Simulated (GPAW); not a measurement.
**BeTe: plasmons and their dispersion**

Aim: the loss function of BeTe against energy and momentum transfer, as electron energy-loss or inelastic X-ray scattering sees it. The cell comes from an older database entry, whose edges can differ from later determinations, mostly by under a per cent.

Method: DFT, PBE, plane-wave PAW (GPAW data sets), scalar-relativistic, RPA, finite momentum transfer, in GPAW 26.7.0.

The database entry behind the starting cell differs from later determinations by our own check (an axis about 1.5 % short against later determinations), so it need not match the best structure at ambient conditions.

## 1. The structure

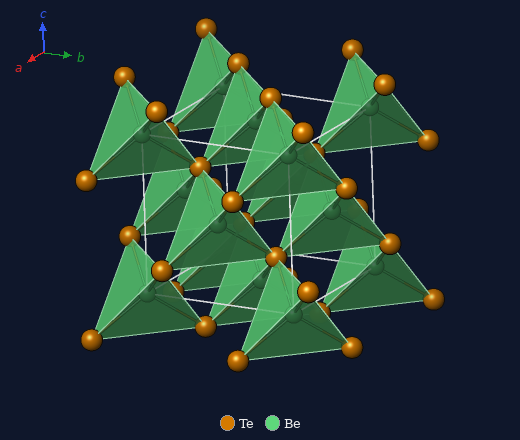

The cell as given, slightly off an axis (tellurium orange, beryllium green). This picture shows the conventional cell, with its axes. Some periodic images of atoms are drawn too.

As a file:

```cif
data_structure
_symmetry_space_group_name_H-M 'F-43m'
_symmetry_Int_Tables_number 216
_cell_length_a 5.5400
_cell_length_b 5.5400
_cell_length_c 5.5400
_cell_angle_alpha 90.000
_cell_angle_beta 90.000
_cell_angle_gamma 90.000
_cell_volume 170.03
loop_
_atom_site_label
_atom_site_type_symbol
_atom_site_symmetry_multiplicity
_atom_site_Wyckoff_symbol
_atom_site_fract_x
_atom_site_fract_y
_atom_site_fract_z
_atom_site_occupancy
Te1 Te 4 c 0.25000 0.25000 0.25000 1
Be1 Be 4 a 0.00000 0.00000 0.00000 1
```

## 2. Bands for the response

At the fixed density, many empty bands are solved on the mesh of the response, since the spectrum sums over them.

This step: DFT, PBE, plane-wave PAW (GPAW data sets), scalar-relativistic, bands at fixed density (GPAW 26.7.0).

nscf.py reads:

```python
from ase.dft.bandgap import bandgap
from gpaw import GPAW, FermiDirac

calc = GPAW('gs.gpw').fixed_density(kpts={'size': (11, 11, 11), 'gamma': True}, nbands=43, convergence={'bands': 37},
                                    occupations=FermiDirac(0.001), txt='nscf.txt')
print('gap (eV)', bandgap(calc, output=None)[0])
print('direct gap (eV)', bandgap(calc, direct=True, output=None)[0])
print('top band over the Fermi level (eV)', min(calc.get_eigenvalues(kpt=k)[36] for k in range(len(calc.get_ibz_k_points()))) - calc.get_fermi_level())
calc.write('full.gpw', mode='all')
```

Command:

```console
$ OMP_NUM_THREADS=1 python nscf.py
```

Numbers of over 12 decimals in the logs are rounded to 6 here.

Output:

```text
Diagonalizing LCAO Hamiltonian
Converting LCAO to pw mode
convergence criteria:
- Maximum integral of absolute [eigenst]ate change: 4e-08 eV^2 / valence electron
maximum number of iterations: 150

SCF iterations
|iter     |      energy | eigst |  dens |
|iter:   1||             | +4.02 |       |
|iter:   2||             | +2.70 |       |
|iter:   3||             | +1.68 |       |
[...]
|iter:  17||             | -6.90 |       |
|iter:  18||             | -7.25 |       |
|iter:  19||             | -7.59c|       |
SCF steps: 19
  __  _  _
 | _ |_)|_||  |
 |__||  | ||/\| - 26.7.0

Versions:
  Python: 3.12.14
  ASE:    3.29.0
  Numpy:  2.5.5
  Scipy:  1.18.1
  Libxc:  7.0.0

Input parameters:
  mode=PW(ecut=500.0),
  convergence={'bands': 37},
  gpts=array([21, 21, 21]),
  kpts=MonkhorstPack(size=(11, 11, 11), gamma=True),
  maxiter=150,
  nbands=43,
  occupations=Occupations(name='fermi-dirac', width=0.001, fixmagmom=False),
  parallel={},
  xc=XC(name='PBE')

--- standard output ---
gap (eV) 1.883276
direct gap (eV) 3.584822
top band over the Fermi level (eV) 38.284895
```

The job ended after 97 s (1 thread of Arm Neoverse V1, shared host; peak memory 0.18 GiB).

Read-outs, printed or worked out from the files:

```
gap on the k-mesh      : 1.883 eV
direct gap on the mesh : 3.585 eV
```

## 3. Loss at finite momentum

At finite momentum transfer the loss function −Im 1/ε shows plasmons and single-particle transitions.

This step: DFT, PBE, plane-wave PAW (GPAW data sets), scalar-relativistic, RPA, finite momentum transfer (GPAW 26.7.0).

eels.py reads:

```python
import numpy as np
from gpaw.response.df import DielectricFunction

df = DielectricFunction('full.gpw', frequencies={'type': 'nonlinear', 'domega0': 0.03, 'omega2': 8},
                        ecut=50,
                        eta=0.15,
                        nbands=37,
                        txt='df.txt')
for i, q_c in enumerate([[0.0909090909, 0.0000000000, 0.0000000000], [0.1818181818, 0.0000000000, 0.0000000000], [0.2727272727, 0.0000000000, 0.0000000000], [0.3636363636, 0.0000000000, 0.0000000000], [0.4545454545, 0.0000000000, 0.0000000000]]):
    df.get_eels_spectrum(xc='RPA', q_c=np.array(q_c), filename=f'eels_{i}.csv')
```

Command:

```console
$ OMP_NUM_THREADS=1 python eels.py
```

Output:

```text
Using integrator: PointIntegrator
NonLinearFrequencyDescriptor(from 0.000 to 55.235 eV, 478 points)
Nonperiodic BCs:  [False False False]
Using integrator: PointIntegrator
NonLinearFrequencyDescriptor(from 0.000 to 55.235 eV, 478 points)
Nonperiodic BCs:  [False False False]

Calculating chi0 body with:
    Ground state adapter containing:
    Number of spins: 1
    Number of kpoints: 1331
    Number of irreducible kpoints: 56
    Number of completely occupied states: 4
    Number of partially occupied states: 4

    Linear response parametrization:
    q_c: [0.0909090909, 0.0, 0.0]
    Number of frequency points: 478
    Planewave cutoff: 50.0
    Number of bands: 37
    Number of planewaves: 30
    Broadening (eta): 0.15

Integrating chi0 body.

Symmetries of q_c:
    Direct symmetries (Uq -> q): 6
    Indirect symmetries (TUq -> q): 0
In total 6 allowed symmetries.

286 groups of equivalent kpoints. 78.512397% reduction.

Integral kind: spectral function
```

It took 59 s on 1 thread; peak memory 0.2 GiB.

Read-outs, printed or worked out from the files:

```
centre of weight of the strongest loss peak in the window : 18.01 eV
```

The loss function −Im 1/ε(q,E) has structure finer than the step of the table below, so its rows give means over 5 eV, whole bins alone (the curve runs from 0 to 36 eV). Peaks (eV: height): q = 0.18 Å⁻¹ 17.9: 3.87; q = 0.36 Å⁻¹ 18.0: 3.49; q = 0.54 Å⁻¹ 17.9: 3.19; q = 0.71 Å⁻¹ 19.0: 2.58; q = 0.89 Å⁻¹ 19.2: 1.86.

The momentum lies along (-0.58, 0.58, 0.58). The loss function −Im 1/ε(q,E) by energy loss; means over each step:

```csv
energy loss (eV),q = 0.18 Å⁻¹,q = 0.36 Å⁻¹,q = 0.54 Å⁻¹,q = 0.71 Å⁻¹,q = 0.89 Å⁻¹
5,0.0492,0.0393,0.0330,0.0292,0.0277
10,0.306,0.291,0.271,0.249,0.225
15,1.49,1.33,1.09,0.858,0.658
20,1.98,2.02,2.04,1.95,1.70
25,0.488,0.519,0.590,0.724,0.924
30,0.178,0.199,0.223,0.249,0.294
```

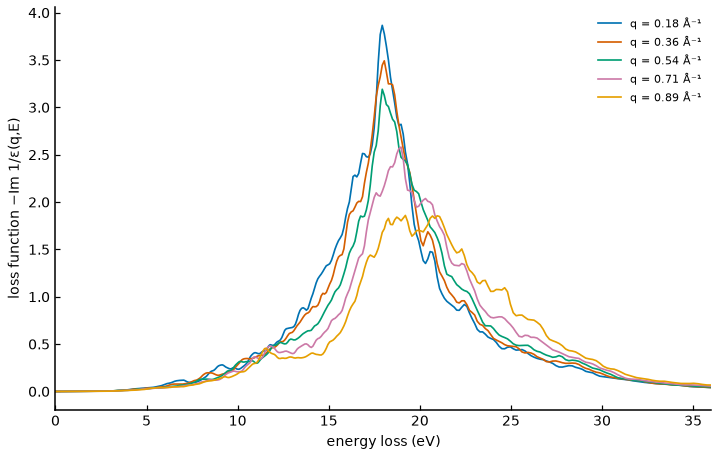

Loss function −Im 1/ε(q,E) against energy loss.

## 4. Results

```json
{"centre of weight of the strongest loss peak in the window (loss at finite momentum, q = 0.18 per Å)": "18.0 eV"}
```

At q = 0.18 Å⁻¹ the loss function has distinct maxima near 17.9 eV. Loss at finite momentum: the centre of weight of the main loss peak, taken over the points above half height, moves from 18.0 eV at q = 0.18 Å⁻¹ to 20.1 eV at 0.89 Å⁻¹. Heights and fine structure depend on the k-mesh and the broadening typed. Spin-orbit coupling is left out although heavy atoms are present. The window ends at 36 eV, and stronger loss can lie above it. Excitons are missing, and the PBE gap sets the onset of loss too low as a rule.

[Machine, clock and banner lines and Python warnings are left out of the logs.]

[Logs are printed without paths, hosts, clocks, repeated set-up lines and the standing remarks that a program may print on its own settings, such as how far it seeks lower states.]

[Hosts, paths, dates, database ids (printed as entryN), source tags and the programs' standing remarks are cut or masked in the printed files.]
